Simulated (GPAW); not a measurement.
# GaP: optical spectrum from first principles

Aim: the dielectric function of GaP, and the optical constants that follow from it.

Calculated with GPAW 26.7.0; DFT, PBE, plane-wave PAW (GPAW data sets), scalar-relativistic, RPA, optical limit.

## 1. The structure

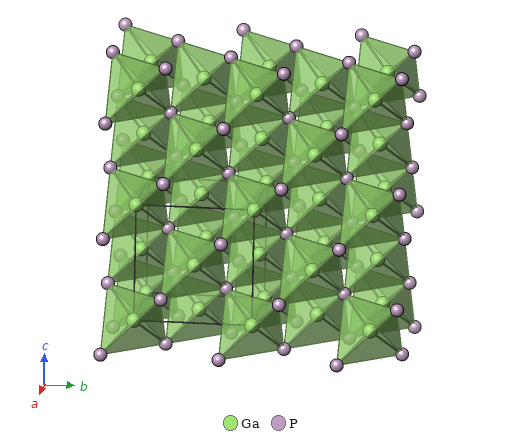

The starting structure, seen slightly off an axis (gallium green, phosphorus pink). 1×2×2 cells are drawn. This picture shows the conventional cell, with its axes. Some periodic images of atoms are drawn too.

As a file:

```cif
data_structure
_symmetry_space_group_name_H-M 'F-43m'
_symmetry_Int_Tables_number 216
_cell_length_a 5.4505
_cell_length_b 5.4505
_cell_length_c 5.4505
_cell_angle_alpha 90.000
_cell_angle_beta 90.000
_cell_angle_gamma 90.000
_cell_volume 161.92
loop_
_atom_site_label
_atom_site_type_symbol
_atom_site_symmetry_multiplicity
_atom_site_Wyckoff_symbol
_atom_site_fract_x
_atom_site_fract_y
_atom_site_fract_z
_atom_site_occupancy
Ga1 Ga 4 a 0.00000 0.00000 0.00000 1
P1 P 4 c 0.25000 0.25000 0.25000 1
```

## 2. Ground state

The self-consistent density comes first; it also tells whether there is a gap, which decides the occupations and the need for a Drude term.

This step: DFT, PBE, plane-wave PAW (GPAW data sets), scalar-relativistic, ground state (GPAW 26.7.0).

Input file gs.py:

```python
from ase import Atoms
from ase.dft.bandgap import bandgap
from gpaw import GPAW, PW, FermiDirac

atoms = Atoms(['Ga', 'P'],
              cell=[[0.000000000000, 2.725250000000, 2.725250000000],
                    [2.725250000000, 0.000000000000, 2.725250000000],
                    [2.725250000000, 2.725250000000, 0.000000000000]],
              scaled_positions=[[0.000000000000, 0.000000000000, 0.000000000000],
                                [0.750000000000, 0.750000000000, 0.750000000000]],
              pbc=[True, True, True])
atoms.calc = GPAW(mode=PW(550), xc='PBE', kpts={'size': (8, 8, 8), 'gamma': True},
                  occupations=FermiDirac(0.05), maxiter=150, txt='gs.txt')
print('energy (eV)', atoms.get_potential_energy())
print('Fermi level (eV)', atoms.calc.get_fermi_level())
print('valence electrons', atoms.calc.get_number_of_electrons())
print('gap (eV)', bandgap(atoms.calc, output=None)[0])
print('direct gap (eV)', bandgap(atoms.calc, direct=True, output=None)[0])
atoms.calc.write('gs.gpw')
```

On the command line:

```
> OMP_NUM_THREADS=1 python gs.py
```

Numbers of over 12 decimals in the logs are rounded to 6 here.

Output:

```text
__  _  _
 | _ |_)|_||  |
 |__||  | ||/\| - 26.7.0

Versions:
  Python: 3.12.14
  ASE:    3.29.0
  Numpy:  2.5.5
  Scipy:  1.18.1
  Libxc:  7.0.0

Input parameters:
  mode=PW(ecut=550.0),
  kpts=MonkhorstPack(size=(8, 8, 8), gamma=True),
  maxiter=150,
  occupations=Occupations(name='fermi-dirac', width=0.05, fixmagmom=False),
  xc=XC(name='PBE')

Diagonalizing LCAO Hamiltonian
Converting LCAO to pw mode

                    P

       Ga

Atoms  # Å, Bohr magnetons
|   | symbol |        x |        y |        z |    initial magnetic moments |
| 0 |     Ga | 0.000000 | 0.000000 | 0.000000 | ( 0.0000,  0.0000,  0.0000) |
| 1 |      P | 4.087875 | 4.087875 | 4.087875 | ( 0.0000,  0.0000,  0.0000) |

Unit cell  # Å
| periodic |        x |        y |        z |  lengths |    angles |
|      yes | 0.000000 | 2.725250 | 2.725250 | 3.854086 | 60.000000 |
|      yes | 2.725250 | 0.000000 | 2.725250 | 3.854086 | 60.000000 |
|      yes | 2.725250 | 2.725250 | 0.000000 | 3.854086 | 60.000000 |

Number of symmetries: 24
Symmetry operations  # r_c * U_cc + t_c -> r_c
|    | kind |            matrix            |
|  0 |  E   |  1, 0, 0,  0, 1, 0,  0, 0, 1 |
|  1 |  σ   |  1, 0, 0,  0, 0, 1,  0, 1, 0 |
|  2 |  σ   |  1, 0,-1,  0, 1,-1,  0, 0,-1 |
|  3 |  C3  |  1, 0,-1,  0, 0,-1,  0, 1,-1 |
|  4 |  C3  |  1,-1, 0,  0,-1, 1,  0,-1, 0 |
|  5 |  σ   |  1,-1, 0,  0,-1, 0,  0,-1, 1 |
|  6 |  σ   |  0, 1, 0,  1, 0, 0,  0, 0, 1 |
|  7 |  C3  |  0, 1, 0,  0, 0, 1,  1, 0, 0 |
|  8 |  C2  |  0, 1,-1,  1, 0,-1,  0, 0,-1 |
|  9 |  S4  |  0, 1,-1,  0, 0,-1,  1, 0,-1 |
| 10 |  C3  |  0, 0, 1,  1, 0, 0,  0, 1, 0 |
| 11 |  σ   |  0, 0, 1,  0, 1, 0,  1, 0, 0 |
| 12 |  S4  |  0, 0,-1,  1, 0,-1,  0, 1,-1 |
| 13 |  C3  |  0, 0,-1,  0, 1,-1,  1, 0,-1 |
| 14 |  S4  |  0,-1, 1,  1,-1, 0,  0,-1, 0 |
| 15 |  C2  |  0,-1, 1,  0,-1, 0,  1,-1, 0 |
| 16 |  C3  |  0,-1, 0,  1,-1, 0,  0,-1, 1 |
| 17 |  S4  |  0,-1, 0,  0,-1, 1,  1,-1, 0 |
| 18 |  S4  | -1, 1, 0, -1, 0, 1, -1, 0, 0 |
| 19 |  C3  | -1, 1, 0, -1, 0, 0, -1, 0, 1 |
| 20 |  C3  | -1, 0, 1, -1, 1, 0, -1, 0, 0 |
| 21 |  S4  | -1, 0, 1, -1, 0, 0, -1, 1, 0 |
| 22 |  σ   | -1, 0, 0, -1, 1, 0, -1, 0, 1 |
| 23 |  C2  | -1, 0, 0, -1, 0, 1, -1, 1, 0 |

BZ-sampling:
  Number of BZ points: 512
  Number of IBZ points: 29

  Monkhorst-Pack size: [8, 8, 8]
  Monkhorst-Pack shift: [0.0625, 0.0625, 0.0625]

K-points  # in reciprocal-cell coordinates
|     |                                coordinates |     weight |
|   0 | (  0.00000000,   0.00000000,   0.00000000) | 0.00195312 |
|   1 | (  0.12500000,   0.12500000,   0.00000000) | 0.01171875 |
|   2 | (  0.12500000,   0.12500000,   0.12500000) | 0.01562500 |
|   3 | (  0.25000000,   0.12500000,   0.12500000) | 0.02343750 |
|   4 | (  0.25000000,   0.25000000,   0.00000000) | 0.01171875 |
|   5 | (  0.25000000,   0.25000000,   0.12500000) | 0.04687500 |
|   6 | (  0.25000000,   0.25000000,   0.25000000) | 0.01562500 |
|   7 | (  0.37500000,   0.25000000,  -0.37500000) | 0.04687500 |
|   8 | (  0.37500000,   0.25000000,   0.12500000) | 0.04687500 |
|   9 | (  0.37500000,   0.25000000,   0.25000000) | 0.04687500 |
| ... |                                            |            |
|  28 | (  0.50000000,   0.50000000,   0.50000000) | 0.00781250 |

Plane wave coefficients: 1243
Cutoff: 550.0 eV

Spin-components: 1 (collinear spins)
Bands:           8
Projectors:      10
Spin-degeneracy: 2
Datatype:        complex128

Parallelization:
  kpt:    1
  domain: 1
  band:   1

Density:
  Valence electrons: 8.0
  Components: 1
  Grid points: [21 21 21]
  Charge: 0.0  # |e|

Potential:
  Grid points: [21 21 21]

species:
  Ga:
    name:    Gallium
    id:
    Z:       31.0
    valence: 3
    core:    28
    charge:  0.0  # [|e|]
    compensation charges:
      type: gauss
      rc: 0.37  # [Å]
      lmax: 2
    cutoffs:
      filter: 2.06  # [Å]
      core: 4.17  # [Å]
    projectors
    | kind |    occ | energy [eV] | rcut [Å] |
    |   4s |  2.000 |      -8.945 |    1.164 |
    |   4p |  1.000 |      -2.580 |    1.164 |
    |    s |        |      18.266 |    1.164 |
    |    p |        |      24.631 |    1.164 |
    |    d |        |       0.000 |    1.164 |

    Using partial waves for Ga as LCAO basis

  P:
    name:    Phosphorus
    id:
    Z:       15.0
    valence: 5
    core:    10
    charge:  0.0  # [|e|]
    compensation charges:
      type: gauss
      rc: 0.30  # [Å]
      lmax: 2
    cutoffs:
      filter: 1.69  # [Å]
      core: 1.81  # [Å]
    projectors
    | kind |    occ | energy [eV] | rcut [Å] |
    |   3s |  2.000 |     -13.968 |    0.953 |
    |   3p |  3.000 |      -5.506 |    0.953 |
    |    s |        |      13.244 |    0.953 |
    |    p |        |      21.705 |    0.953 |
    |    d |        |       0.000 |    0.953 |

    Using partial waves for P as LCAO basis

Reference energy: -62187.585188  # eV

eigensolver:
  PPCG
  Converge bands: occupied
  niter=2

density mixing:
  MSR1-Mixer
  Pratt-step length: 0.05
  Maximum mixing coefficient: 0.75
  Old densities: 10
  SVD Regularization: 0.005
  Good broyden scale: 1.0
  Trust region scale: 1.0
  Backstep threshold: 4.0
  History deletion threshold: 6.0
  Fourier metric: weight=20.0, sigma=0.015

occupation numbers:
  Fermi-Dirac:
    width: 0.0500  # eV

poisson solver:
  ecut: 4400.0  # eV

xc functional:
  name: PBE with 2 nearest neighbor stencil

convergence criteria:
- Maximum [total energy] change in last 3 cyles: 0.0005 eV / valence electron
- Maximum integral of absolute [dens]ity change: 0.0001 electrons / valence electron
- Maximum integral of absolute [eigenst]ate change: 4e-08 eV^2 / valence electron
maximum number of iterations: 150

SCF iterations
|iter     |      energy | eigst |  dens |
|iter:   1||   -9.217364 | -0.28 |       |
|iter:   2||   -9.184075 | -2.23 | -0.83 |
|iter:   3||   -9.035649 | -1.74 | -0.87 |
|iter:   4||   -9.036683 | -3.18 | -1.51 |
|iter:   5||   -9.036997c| -4.23 | -2.04 |
|iter:   6||   -9.037042c| -5.51 | -2.76 |
|iter:   7||   -9.037042c| -6.92 | -3.81 |
|iter:   8||   -9.037042c| -7.99c| -4.41c|

Converged in 8 steps
SCF loop duration: 5.077 s (0.635 s/step)
Energy contributions relative to reference atoms: (reference = -62187.585188)

Energy contributions:
  Kinetic:          24.594650
  Coulomb:         -21.588262
  Zero:              0.014675
  External:          0.000000
  Xc:              -12.058105
  Entropy:          -0.000000
  Spinorbit:         0.000000
  ----------------------------
  Free energy:      -9.037042
  Extrapolated:     -9.037042

dipole moment: (-10.820140, -10.820140, -10.820140)  # |e|*Ang

Fermi level: 5.757
Eigenvalues  # (at kpt = [0.000, 0.000, 0.000])
| band index |      eig [eV] | occ [0-2] |
|          0 |        -7.509 |     2.000 |
|          1 |         4.954 |     2.000 |
|          2 |         4.954 |     2.000 |
|          3 |         4.954 |     2.000 |
|          4 |         6.849 |     0.000 |
|          5 |         8.885 |     0.000 |
|          6 |         8.885 |     0.000 |
|          7 |         8.885 |     0.000 |

Gap: 1.668 eV
Transition (v -> c):
  (s=0, k=0, n=3, [0.00, 0.00, 0.00]) -> (s=0, k=24, n=4, [0.50, 0.50, 0.00])
Direct/indirect transitions are different
Direct gap: 1.895 eV
Transition at: (s=0, k=0, n=3, [0.00, 0.00, 0.00])

--- standard output ---
energy (eV) -9.037042
Fermi level (eV) 5.756673
valence electrons 8.0
gap (eV) 1.668400
direct gap (eV) 1.894894
```

Elapsed: 6.5 s, on 1 thread of Arm Neoverse V1, shared host; peak memory 0.14 GiB.

This step gave:

| Property | Result |
| --- | --- |
| energy | -9.037 eV |
| Fermi energy | 5.757 eV |
| gap on the k-mesh | 1.668 eV |
| direct gap on the mesh | 1.895 eV |
| electrons | 8 |

There is a gap, 1.67 eV on this mesh (points off the mesh can give less), so no carriers' term is needed.

## 3. Bands for the response

The response needs many more empty bands than the density does.

This step: DFT, PBE, plane-wave PAW (GPAW data sets), scalar-relativistic, bands at fixed density (GPAW 26.7.0).

Input file nscf.py:

```python
from ase.dft.bandgap import bandgap
from gpaw import GPAW, FermiDirac

calc = GPAW('gs.gpw').fixed_density(kpts={'size': (11, 11, 11), 'gamma': True}, nbands=34, convergence={'bands': 28},
                                    occupations=FermiDirac(0.001), txt='nscf.txt')
print('gap (eV)', bandgap(calc, output=None)[0])
print('direct gap (eV)', bandgap(calc, direct=True, output=None)[0])
print('top band over the Fermi level (eV)', min(calc.get_eigenvalues(kpt=k)[27] for k in range(len(calc.get_ibz_k_points()))) - calc.get_fermi_level())
calc.write('full.gpw', mode='all')
```

On the command line:

```
> OMP_NUM_THREADS=1 python nscf.py
```

Output:

```text
Diagonalizing LCAO Hamiltonian
Converting LCAO to pw mode
convergence criteria:
- Maximum integral of absolute [eigenst]ate change: 4e-08 eV^2 / valence electron
maximum number of iterations: 150

SCF iterations
|iter     |      energy | eigst |  dens |
|iter:   1||             | +3.62 |       |
|iter:   2||             | +1.87 |       |
|iter:   3||             | -0.22 |       |
|iter:   4||             | -1.71 |       |
|iter:   5||             | -3.45 |       |
|iter:   6||             | -4.84 |       |
|iter:   7||             | -6.47 |       |
|iter:   8||             | -7.17 |       |
|iter:   9||             | -7.89c|       |
SCF steps: 9
  __  _  _
 | _ |_)|_||  |
 |__||  | ||/\| - 26.7.0

Versions:
  Python: 3.12.14
  ASE:    3.29.0
  Numpy:  2.5.5
  Scipy:  1.18.1
  Libxc:  7.0.0

Input parameters:
  mode=PW(ecut=550.0),
  convergence={'bands': 28},
  gpts=array([21, 21, 21]),
  kpts=MonkhorstPack(size=(11, 11, 11), gamma=True),
  maxiter=150,
  nbands=34,
  occupations=Occupations(name='fermi-dirac', width=0.001, fixmagmom=False),
  parallel={},
  xc=XC(name='PBE')

--- standard output ---
gap (eV) 1.626722
direct gap (eV) 1.894894
top band over the Fermi level (eV) 28.933567
```

The job ended after 40 s (1 thread; peak memory 0.19 GiB).

Numbers from this step:

- gap on the k-mesh: 1.627 eV

## 4. Dielectric function, RPA

Transitions between filled and empty bands, summed over the zone, give the optical response, so mesh, band count and broadening shape it.

The induced potential is part of this response.

This step: DFT, PBE, plane-wave PAW (GPAW data sets), scalar-relativistic, RPA, optical limit (GPAW 26.7.0).

Input file df.py:

```python
from gpaw.response.df import DielectricFunction

df = DielectricFunction('full.gpw', frequencies={'type': 'nonlinear', 'domega0': 0.03, 'omega2': 8},
                        ecut=50,
                        eta=0.12,
                        nbands=28,
                        txt='df.txt')
for direction in ['x']:
    df.get_dielectric_function(xc='RPA', direction=direction, filename=f'df_{direction}.csv')
```

On the command line:

```
> OMP_NUM_THREADS=1 python df.py
```

Output:

```text
Using integrator: PointIntegrator
NonLinearFrequencyDescriptor(from 0.000 to 46.548 eV, 456 points)
Nonperiodic BCs:  [False False False]
Using integrator: PointIntegrator
NonLinearFrequencyDescriptor(from 0.000 to 46.548 eV, 456 points)
Nonperiodic BCs:  [False False False]

Calculating chi0 body with:
    Ground state adapter containing:
    Number of spins: 1
    Number of kpoints: 1331
    Number of irreducible kpoints: 56
    Number of completely occupied states: 4
    Number of partially occupied states: 4

    Linear response parametrization:
    q_c: [0.0, 0.0, 0.0]
    Number of frequency points: 456
    Planewave cutoff: 50.0
    Number of bands: 28
    Number of planewaves: 27
    Broadening (eta): 0.12

Integrating chi0 body.

Symmetries of q_c:
    Direct symmetries (Uq -> q): 24
    Indirect symmetries (TUq -> q): 24
In total 48 allowed symmetries.

56 groups of equivalent kpoints. 95.792637% reduction.

Integral kind: spectral function

Calculating chi0 optical extensions with:
    Ground state adapter containing:
    Number of spins: 1
    Number of kpoints: 1331
    Number of irreducible kpoints: 56
    Number of completely occupied states: 4
    Number of partially occupied states: 4

    Linear response parametrization:
    Number of frequency points: 456
    Planewave cutoff: 50.0
    Number of bands: 28
    Number of planewaves: 27
    Broadening (eta): 0.12
Integrating chi0 head and wings.

Symmetries of q_c:
    Direct symmetries (Uq -> q): 24
    Indirect symmetries (TUq -> q): 24
In total 48 allowed symmetries.

56 groups of equivalent kpoints. 95.792637% reduction.

Integral kind: spectral function wings
```

Elapsed: 5.3 s, on 1 thread; peak memory 0.21 GiB.

Read-outs, printed or worked out from the files:

- electronic dielectric constant ε∞, mean over x, y and z (by symmetry where fewer were run): 9.728
- main peak of Im epsilon, first axis: 4.473 eV

Some rows of df_x.csv (energy; Re and Im without local fields; Re and Im with them):

```text
0.000000, 10.660123, -0.000000, 9.727717, -0.000000
0.429336, 10.771020, 0.063387, 9.828652, 0.057738
0.878195, 11.150922, 0.145737, 10.175345, 0.133343
1.347938, 11.963855, 0.294179, 10.923064, 0.272770
1.840057, 13.553109, 1.273372, 12.393197, 1.257917
2.356191, 16.712254, 2.030933, 15.265347, 1.924177
2.898142, 13.666878, 12.127712, 12.237655, 11.746639
3.467895, 14.801767, 10.467638, 12.486212, 9.570471
4.067647, 16.096695, 15.435937, 12.945514, 12.397981
4.699832, -6.742036, 13.285808, -6.639502, 12.412314
5.367152, -6.944891, 18.631068, -3.647967, 17.437133
6.072622, -7.425870, 6.541630, -6.605479, 6.451401
6.819608, -4.820273, 5.738110, -3.466365, 5.349842
7.611886, -4.119567, 3.563011, -3.393753, 3.540807
8.453705, -3.181981, 2.511529, -2.608868, 2.428737
9.349861, -2.246800, 2.219131, -1.467302, 2.043715
10.305790, -1.804466, 1.308475, -1.390431, 1.376005
11.327680, -1.328669, 0.730536, -1.146772, 0.830706
12.422601, -1.064531, 0.509614, -0.937311, 0.676113
13.598673, -0.663332, 0.414786, -0.491259, 0.524340
```

The Im ε, E ∥ x has structure finer than the step of the table below, so its rows give means over 1 eV, whole bins alone (the curve runs from 0 to 14.0 eV). Peaks (eV: height): 2.9: 12.2, 4.5: 29.3, 5.3: 18.2.

Values under the direct gap are tails of Lorentzian lines. Im ε, E ∥ x against photon energy; means over each step:

```csv
photon energy (eV),"Im ε, E ∥ x"
1,0.176
2,1.30
3,8.33
4,15.9
5,14.6
6,8.17
7,4.92
8,2.89
9,2.02
10,1.67
11,1.19
12,0.855
13,0.604
```

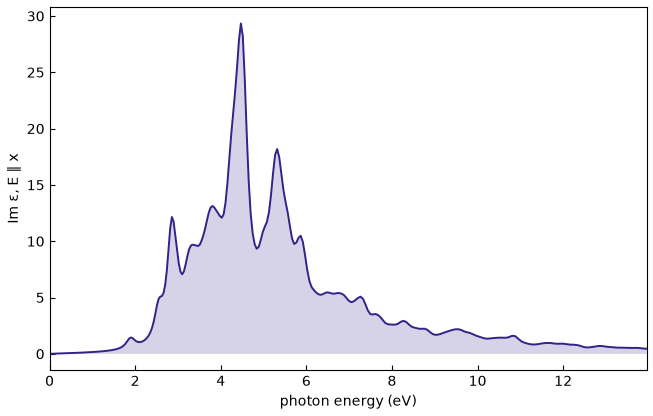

Im ε, E ∥ x, plotted against photon energy.

(Part 1 of 2 ends here.)

[Machine, clock and banner lines and Python warnings are left out of the logs.]

[Logs are printed without paths, hosts, clocks, repeated set-up lines and the standing remarks that a program may print on its own settings, such as how far it seeks lower states.]

[Hosts, paths, dates, database ids (printed as entryN), source tags and the programs' standing remarks are cut or masked in the printed files.]
